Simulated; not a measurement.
# V_F (0) in a 80-atom cell of BaLiF3 (Pm-3m), part 2 of 2

How does the lattice of BaLiF3 (Pm-3m) respond to V_F at charge 0, and which states lie at the filling edge? The model is a cell of 80 host atoms with 1 F taken out.

Plane-wave PAW DFT, PBEsol; relaxation and single points of a defect supercell.

So far: Set-up; Relaxing the atoms, PBEsol.

## (3) Single point on the relaxed structure

Level of this step: plane-wave PAW DFT, PBEsol; single point of a neutral defect supercell on the structure relaxed with PBEsol.

Defect states can disperse in a cell of this size, so the energy is taken again at a 2×2×2 shifted mesh, on the relaxed structure. This run also reports how far each state near the gap is spread, and the spin density at the nuclei.

The sampling is now a 2×2×2 shifted mesh.

Contents of q0_M1.point/input.yaml:

```yaml
crystal:
  checkpoint: "../q0_M1.relax.run"
  host: checkpoint
basis:
  ecutwfc: 420
  xc_grid: 2
hamiltonian:
  xc: pbesol
kpoints:
  mp_grid: { grid: [2, 2, 2], shift: [0.5, 0.5, 0.5] }
magnetization:
  spin_polarized: true
  initial_magnetization: 1
  spin_locking: { lock_magnetization: hard }
scf:
  occupations: { method: fermi_dirac, width: 0.01 }
  max_iter: 80
output:
  forces: true
  eigenvalues: true
  charged_corrections:
    epsilon: 2.69
    static_epsilon: 15.66
    defect_position: [0.5, 0.25, 0.75]
  eigenstates: { localisation: true }
  populations: true
  efg: {}
checkpoint:
  read: "../q0_M1.relax.run"
  write: "../q0_M1.point.run"
  compress: false
  write_wavefunctions: false
  write_every: 100000
```

Run with:

```
dft run input.yaml --threads 4 --pin off --max-ram 7536MiB --backend cpu --events-out ev --progress --plain --runs-dir out
```

Numbers of over 12 decimals in the logs are rounded to 6 here.

Output:

```text
[...]
crystal.checkpoint: the structure is that of <dir>, a `relax` run, at its step 4: its result, under pbesol at a charge of 0 e; 79 atoms read, 0 with a starting moment; crystal.structure_sha256 for this input is
Ba: output.efg is read without spin–orbit coupling, which moves field gradients at and beside such atoms by some per cent and up to a factor of two; PAW files take it under magnetization.noncollinear and magnetization.spin_orbit
[...]
Crystal: 79 atoms, lattice volume = 992.541 Å³
Basis set: ecut = 420 eV, 19579 PW (Γ), exchange–correlation on 150×150×150 points (8 copies of the dense FFT grid, shifted against one another)
Bands: 348, of which v1, the nominal top of the filled ones, is band 269 counted from 1 (268 counted from 0)
Symmetry: 1 space group operations
[...]
k-points: 4 of 8 (time reversal used)
[...]
Stability of the state it starts from, as read at its close in the collinear treatment: not read negative (Ritz values of 1 − χ₀K, real part plus size of imaginary part, from 1.1 to 1.3, by its mixing steps under no symmetry); [...]
Starting moments: Σ|m| = 1 μB on 79 of 79 sites; this step starts from the density that it was given
[...]
iter 1 solved again at ethr=5.38e-7 eV; its pass at ethr=3.10e-3 eV (dr2=2.89e-3 eV) is discarded
[...]
SCF iter   7: F=-134814.508033 eV  HF=-134814.508033 eV  |F-HF|=6.00e-9  |Δ(HF+E_count)|=   1.39e-8  Δρ=4.87e-7 (↑4.87e-7 ↓4.86e-7)  dr2=1.15e-8  dr2_m=2.73e-10  M=1.000 μB ∫|m|=1.018 μB  ethr=1.69e-11  ⟨swp⟩=3.5  Hψ=6744  notcnv=0
SCF 1 converged in 7 iterations: F = -134814.508033 eV  dr2 = 1.15e-8
[...]
SCF converged after 7 iterations
[...]
Magnetization: 1.0000 μB (269.0000 up, 268.0000 down)
Absolute magnetization: 1.0204 μB (∫|ρ↑−ρ↓|, with the PAW one-centre terms)
[...]
Per-site moments (μB) at R_I (Å): [(0.000381092, 1.153461), (0.000370194, 1.151666), (9.116632813904037e-5, 0.816197), [... 76 left out ...]
Free energy (F): -134814.508033 eV
[...]
Internal energy: -134814.508033 eV  (E = F + TS)
E sigma→0 (E₀):  -134814.508033 eV
Fermi energy:    11.103147 (↑ 11.193975, ↓ 8.268921) eV
[...]
--- Forces (eV/Å), atoms counted from 1 ---
  atom   1  Ba     0.00033339    -0.00203013     0.00226114
  atom   2  Ba     0.00567685    -0.00275185     0.00330169
  [... 5 atoms left out ...]
  atom   8  F      0.00395111     0.00240907    -0.01280306
  [... 5 atoms left out ...]
  atom  14  Li    -0.02364765    -0.00005698     0.00123649
  [... 25 atoms left out ...]
  atom  40  F      0.00574179    -0.01210512     0.00283640
  [... 8 atoms left out ...]
  atom  49  F      0.00015947     0.01406733    -0.00434668
  [... 3 atoms left out ...]
  atom  53  Li     0.02522622     0.00087164    -0.00072470
  [... 2 atoms left out ...]
  atom  56  F     -0.00507408     0.00346197    -0.01354262
  atom  57  F     -0.00503741    -0.00521525     0.01120198
  atom  58  F     -0.00491468    -0.01375864     0.00611233
  atom  59  F     -0.00725913     0.01254816    -0.00591026
  [... 16 atoms left out ...]
  atom  76  F      0.00399341    -0.00761353     0.01159565
  [... 3 atoms left out ...]
  max |Σ_I F_I| component: 6.92e-7 eV/Å
--- PAW observables at the nuclei: V_zz in 10²¹ V/m², potentials from the cell's mean, atoms counted from 1 ---
  [... 14 lines on atoms farther from the defect left out ...]
  atom   8  F  V_zz =    -0.758652   η = 0.6183   by run symmetry: allowed
            electrostatic potential = -740.510184 V   contact ρ = 3109.027200 e/Å³   contact ρ_s (e/Å³): all electrons +0.077199, valence +0.091307
  [... 10 lines on atoms farther from the defect left out ...]
  atom  14  Li V_zz =    +0.038628   η = 0.0138   by run symmetry: allowed
[...]
atom  40  F  V_zz =    -0.759371   η = 0.6119   by run symmetry: allowed
[...]
atom  49  F  V_zz =    -0.760315   η = 0.6194   by run symmetry: allowed
[...]
atom  53  Li V_zz =    +0.038931   η = 0.0138   by run symmetry: allowed
[...]
atom  56  F  V_zz =    -0.760149   η = 0.6246   by run symmetry: allowed
[...]
atom  57  F  V_zz =    -0.759486   η = 0.6192   by run symmetry: allowed
[...]
atom  58  F  V_zz =    -0.759674   η = 0.6178   by run symmetry: allowed
[...]
atom  59  F  V_zz =    -0.758227   η = 0.6230   by run symmetry: allowed
[...]
atom  76  F  V_zz =    -0.759848   η = 0.6208   by run symmetry: allowed
[...]
--- Band table (eV; the first three rows and the last of 8) ---
[...]
[... further k-points left out ...]
--- Löwdin populations: 79 sites ---
  site symbol       q [e]    m [muB]
     0     Ba      8.1553     0.0002
     1     Ba      8.1575     0.0026
  [... 5 atoms left out ...]
     7      F      7.7482     0.0062
  [... 5 atoms left out ...]
    13     Li      2.3830     0.1037
  [... 25 atoms left out ...]
    39      F      7.7482     0.0062
  [... 8 atoms left out ...]
    48      F      7.7482     0.0061
  [... 3 atoms left out ...]
    52     Li      2.3828     0.1035
  [... 2 atoms left out ...]
    55      F      7.7482     0.0061
    56      F      7.7482     0.0061
    57      F      7.7482     0.0061
    58      F      7.7482     0.0062
  [... 16 atoms left out ...]
    75      F      7.7482     0.0061
  [... 3 atoms left out ...]
  spilling = 0.009649 (of n_electrons = 537.000000)
```

Run time: 2.7 min. Hardware: 4 threads of Intel Xeon Platinum 8124M at 3.00GHz (Skylake/Cascade Lake), shared host; peak memory 6.5 GiB; 10 min of CPU time.

Under PBEsol at a 2×2×2 shifted mesh the largest force component on this structure is 0.03 eV/Å.

States next to the filling edge at the first k-point, on the run's own zero (eigenstates.tsv). The participation number counts the atoms that a state is spread over, of 79; bands count from 0.

```tsv
spin	band	energy (eV)	occupation	participation	largest share on	share
down	262	4.821	1.00	42.4	F16	0.05
down	263	4.835	1.00	44.9	F15	0.03
down	264	4.847	1.00	41.9	F64	0.05
down	265	4.855	1.00	44.9	F27	0.03
down	266	4.936	1.00	46.9	F25	0.03
down	267	4.939	1.00	47.7	F77	0.03
down	268	11.590	0.00	29.3	Ba41	0.07
down	269	11.802	0.00	43.7	Ba1	0.04
down	270	12.120	0.00	30.6	Li14	0.08
down	271	12.976	0.00	30.3	Ba12	0.09
down	272	12.979	0.00	36.9	Ba52	0.06
up	263	4.833	1.00	44.8	F74	0.03
up	264	4.845	1.00	42.1	F64	0.05
up	265	4.853	1.00	44.5	F27	0.03
up	266	4.935	1.00	46.5	F25	0.03
up	267	4.938	1.00	47.2	F77	0.03
up	268	10.501	1.00	10.6	Li14	0.17
up	269	11.771	0.00	43.7	Ba12	0.03
up	270	11.867	0.00	45.3	Ba1	0.04
up	271	12.818	0.00	21.3	Ba12	0.12
up	272	12.856	0.00	25.3	Ba41	0.09
up	273	13.008	0.00	38.4	Ba61	0.05
```

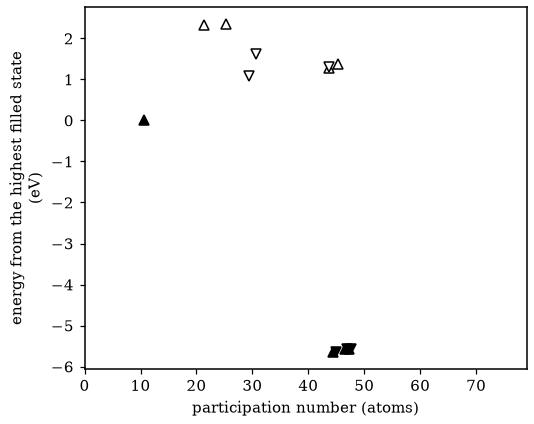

States next to the filling edge at the first k-point: energy against spread. Filled marks are occupied, open marks empty; triangles up and down are the spins.

Under PBEsol at the first k-point of a 2×2×2 shifted mesh, the highest filled state is spin up, spread over 11 of 79 atoms, and the lowest empty one, 1.09 eV above it, is spin down, spread over 29 of 79 atoms.

Valence electrons by atom (Löwdin), nearest atoms first, with the excess over far atoms of the same element, which can also hold differences between inequivalent host sites (the log counts sites from 0):

```tsv
atom	distance from the centre (Å)	electrons	excess
Li14	2.04	2.383	0.077
Li53	2.05	2.383	0.077
F76	2.78	7.748	0.002
F40	2.79	7.748	0.002
F49	2.79	7.748	0.002
F8	2.79	7.748	0.002
F57	2.79	7.748	0.002
F58	2.79	7.748	0.002
```

The atoms' spheres hold 0.20 of the 1 μB, none over 0.04 μB.

Contact couplings A = (2/3) μ0 ge μB gN μN ρs / (2S h), for each element's most abundant magnetic isotope:

```tsv
atom	isotope	distance from the centre (Å)	contact spin density (e/Å³)	A (MHz)
Ba12	137Ba	2.81	2.02	149.8
Ba52	137Ba	2.81	2.02	149.6
Ba41	137Ba	2.82	2.01	148.8
Ba70	137Ba	2.81	2.00	148.4
F15	19F	5.60	0.140	87.5
F64	19F	5.59	0.131	81.8
F76	19F	2.78	0.0775	48.3
F40	19F	2.79	0.0773	48.2
F58	19F	2.79	0.0772	48.2
F59	19F	2.80	0.0772	48.1
```

## (4) Outcome

- charge: 0
- total moment: 1.00 μB, locked in the input
- energy gained in the first finished relaxation of this state as set up: 0.44 eV, from the randomly displaced start
- largest displacement from the ideal sites: 0.07 Å
- atoms nearest to the centre: Li 2.04, Li 2.05, F 2.78, F 2.79, F 2.79, F 2.79, F 2.79, F 2.79, F 2.80, F 2.80, Ba 2.81, Ba 2.81, Ba 2.81, Ba 2.82 Å
- highest filled state at the first k-point: spin up, spread over 11 of 79 atoms
- lowest empty state at the first k-point: 1.09 eV above it, spin down, spread over 29 of 79 atoms
- largest contact hyperfine coupling: 150 MHz (137Ba, Ba12)

In words: At charge 0 the cell relaxes by 0.44 eV from its start (a figure that depends in part on that start) in its first finished relaxation; after the last one (PBEsol) atoms stand up to 0.07 Å from the ideal sites; at the first k-point the highest filled state is spread over 11 of 79 atoms and the lowest empty one lies 1.09 eV above it. place-levels (PBEsol) holds charge 0 at 1 μB, and puts (+1/0) at 5.73 eV and (0/−1) at 6.64 eV above the valence top, with a gap of 6.62 eV. The energy fell by 0.437 eV from the randomly displaced start; against the sites as typed, Li53 ends farthest off, by 0.07 Å, once the mean shift is taken out. Keep in mind: PBEsol makes the gap too small and tends to spread out bound carriers; spin–orbit coupling, which can matter with heavy atoms, is left out.

[Logs are printed without paths, hosts, clocks, repeated set-up lines and the standing remarks that a program may print on its own settings, such as how far it seeks lower states.]

[Hosts, paths, dates, database ids (printed as entryN), source tags and the programs' standing remarks are cut or masked in the printed files.]

[A defect's name tells the site on which it was built; relaxed atoms can leave that site.]

[For some hosts the program warned that the k-mesh of the response run may be too coarse for force constants and the static dielectric constant; such warnings are not shown here.]
